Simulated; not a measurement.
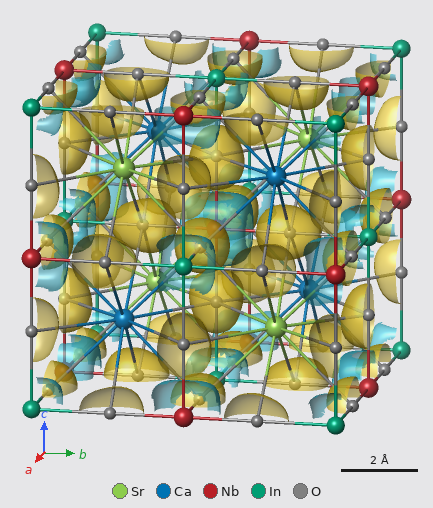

SrCaNbInO6. Bonding charge density, ρ(crystal) − Σ ρ(neutral atoms): yellow surfaces at +0.1 and cyan ones at −0.1 e/Å³, in the conventional cell seen slightly off an axis (the regions close to the nuclei are left out). Cores are masked to 1.0 Å (Sr), 1.0 Å (Ca), 1.0 Å (Nb), 0.9 Å (In) and 0.6 Å (O).

Space group F-43m; not relaxed (largest force 0.4 eV/Å); the calculation finds a residual pressure of about −2 GPa at this fixed cell. The cell comes from a database of computed structures, not from a measurement.

Computed with DFT PBE, scalar-relativistic, plane waves, PAW.

Core electrons are frozen (PAW), so the fields are smoothed inside the atomic spheres.

### Read the map: where is density gained and where lost?

Nb–O (1.99 Å): Δρ is +0.03 e/Å³ at the midpoint (inside or at the edge of a masked core, so read it with care).
- In–O (2.13 Å): Δρ is −0.005 e/Å³ at the midpoint (close to a masked core, so read it with care).
- Ca–O (2.91 Å): Δρ is −0.017 e/Å³ at the midpoint, so little or no bond charge builds up halfway.
- O–Sr (2.91 Å): Δρ is −0.011 e/Å³ at the midpoint, so little or no bond charge builds up halfway.
- Over the whole cell, outside the masked cores, the largest gain lies at the edge of the masked core of O, and the largest loss lies at the edge of the masked core of Nb.
- The rearranged charge, half the integral of |Δρ|, is about 0.31 e an atom.
- Bader charges: Sr +1.62, Ca +1.64, Nb +2.74, In +1.90 and O −1.32 e.

Time and hardware: the run behind this (10 atoms in its input) took 86 s of wall time on 2 threads of Intel Xeon at 2.5 GHz (Skylake/Cascade Lake), with a peak memory of 0.5 GiB. Command: `dft run input.yaml --threads 2 --pin off --max-ram 4096MiB --backend cpu --events-out ev --progress --plain --runs-dir out`. The host was shared, so the time is rough. The program was a development build.
